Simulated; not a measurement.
# Run report: Sm²⁺, atomic calculation

System: Sm²⁺ (Z = 62, 60 electrons) in the configuration [Xe] 4f5 6p1 (high spin).
Method: scalar-relativistic Kohn-Sham, r2SCAN, spin-polarised, spherical densities, finite nucleus (the in-house radial solver).

**Input**
```
Z 62
configuration [Xe] 4f5 6p1
relativity scalar-relativistic
functional r2scan,r2scan
spin polarised
nucleus finite rms 5.0819 fm
c 137.035999084
```

Energies in input and log are in hartree, lengths in bohr (the nuclear radius in fm).

**Output**
```
1s      1   1.0000       -1718.70196583
2s      1   1.0000        -282.34468086
2p      1   3.0000        -251.83264809
3s      1   1.0000         -62.88454153
3p      1   3.0000         -53.29475359
3d      1   5.0000         -40.30525681
4s      1   1.0000         -13.41890149
4p      1   3.0000         -10.24667978
4d      1   5.0000          -5.77766816
4f      1   5.0000          -0.98472712
5s      1   1.0000          -2.43630925
5p      1   3.0000          -1.63336010
6p      1   1.0000          -0.45673833
1s      2   1.0000       -1718.70123942
2s      2   1.0000        -282.34528551
2p      2   3.0000        -251.83249357
3s      2   1.0000         -62.80523707
3p      2   3.0000         -53.21518082
3d      2   5.0000         -40.24290482
4s      2   1.0000         -13.21625671
4p      2   3.0000         -10.04195096
4d      2   5.0000          -5.57004141
4f      2   0.0000          -0.79456958
5s      2   1.0000          -2.33249605
5p      2   3.0000          -1.55874354
6p      2   0.0000          -0.35808919
Etot -10426.92631584221
Ekin 11145.224167209424
Encl -25331.634115637295
Eh 3994.6724909198065
Exc -235.18885833414595
err 3.3665788214067675e-06
it 11
```

**Slater integrals of the outer shells (hartree)**

| integral | value |
| --- | --- |
| F0(6p,6p) | 0.2190 |
| F2(6p,6p) | 0.1230 |
| F0(6p,4f) | 0.2839 |
| F2(6p,4f) | 0.0384 |
| G2(6p,4f) | 0.0099 |
| G4(6p,4f) | 0.0090 |
| F0(6p,5p) | 0.2723 |
| F2(6p,5p) | 0.0674 |
| G0(6p,5p) | 0.0125 |
| G2(6p,5p) | 0.0170 |
| F0(6p,5s) | 0.2758 |
| G1(6p,5s) | 0.0201 |
| F0(4f,4f) | 1.0370 |
| F2(4f,4f) | 0.4889 |

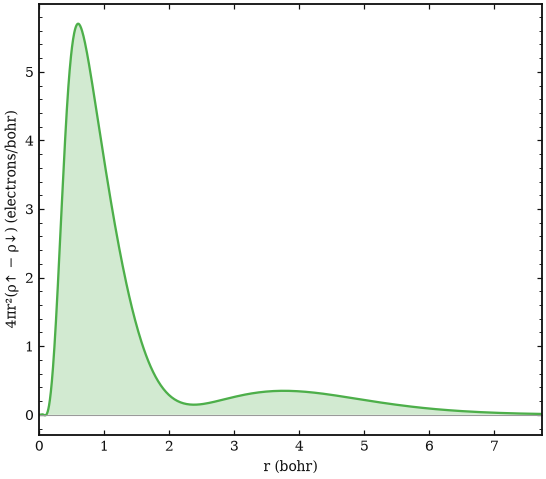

The radial spin density. The curve integrates to 6 unpaired electrons, held by 4f (+5) and 6p (+1). Its largest value, 5.70 electrons/bohr, lies near r = 0.60 bohr. Regions of the opposite sign are negligible.

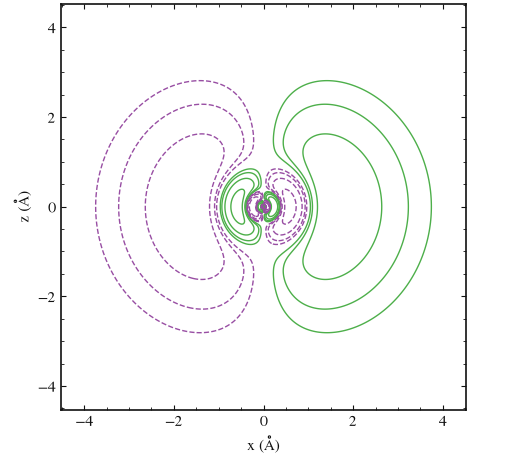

One occupied orbital of up spin is shown. In the xz plane through the nucleus, contours of ψ are drawn, solid for positive and dashed for negative values, each about twice the one before. (1 bohr = 0.529 Å.) The radial function comes from the spherical calculation and is multiplied by a real spherical harmonic; the overall sign is chosen so that the largest lobe of P(r) is positive; at the scalar-relativistic level it is the large component. It is 6p(x) of up spin. It has the nodal plane yz and 4 radial nodes, at r = 0.0983, 0.289, 0.714 and 1.90 bohr; only the outer 3 can be made out at this scale. The outermost maximum of P² lies at 3.78 bohr, ⟨r⟩ = 4.11 bohr, 90 % of the charge lies within 5.79 bohr, and the eigenvalue is −12.4 eV, with 1 electron in the shell for this spin.

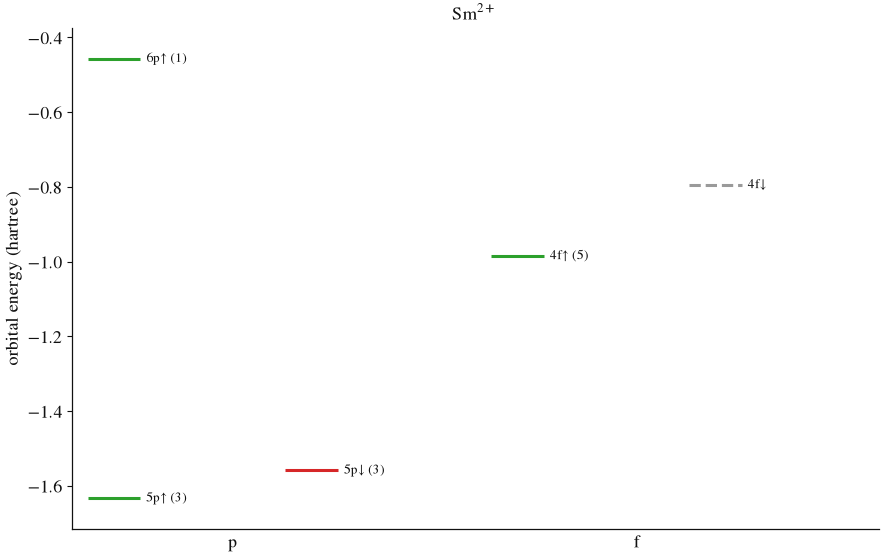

The outer levels are drawn by angular momentum (occupations in brackets, up spins at the left of each column and down spins at the right, empty levels dashed). The highest occupied level is 6p up at −0.457 hartree. From the top down the occupied levels run 6p up (−0.457 hartree), 4f up (−0.985 hartree), 5p down (−1.56 hartree), 5p up (−1.63 hartree). The lowest empty level drawn is 4f down at −0.795 hartree. The largest exchange splitting (down less up) among the shells drawn in both spins is that of 4f, 0.190 hartree. The order isn't aufbau: the empty 4f down level lies under the highest occupied one.

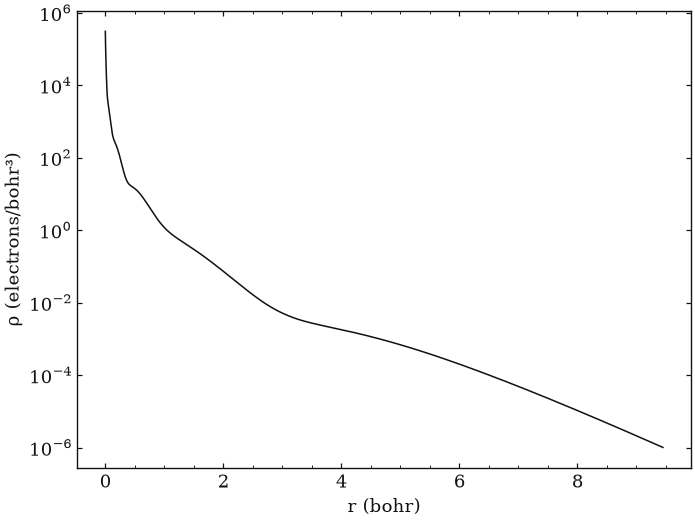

The electron density ρ(r) on a logarithmic scale. The density falls from 310000 electrons/bohr³ at the inner end (r = 0.00081 bohr) to 0.001 at r = 4.65 bohr, a common measure of the size of an atom or ion. The highest occupied orbital, 6p up (⟨r⟩ = 4.11 bohr, −12.4 eV), is also the most diffuse and sets the fall-off far out: over the last part drawn ln ρ falls by 1.6 per bohr, against 2√(−2ε) = 1.9 for the pure exponential. The steps in the slope mark the shells; the radial density has its minima at 0.030, 0.13 and 0.39 bohr.

**Summary**

| quantity | value |
| --- | --- |
| outcome | converged |
| total energy | −10426.9263 hartree |
| kinetic energy | 11145.2242 hartree |
| electron–nucleus energy | −25331.6341 hartree |
| Hartree energy | 3994.6725 hartree |
| exchange–correlation energy | −235.188858 hartree |
| radius at density 0.001 e/bohr³ | 4.65 bohr |
| SCF iterations | 11 |
| hardware | 1 CPU thread, shared host |

The run behind this took 0.23 s of wall time on one thread (processor not recorded).
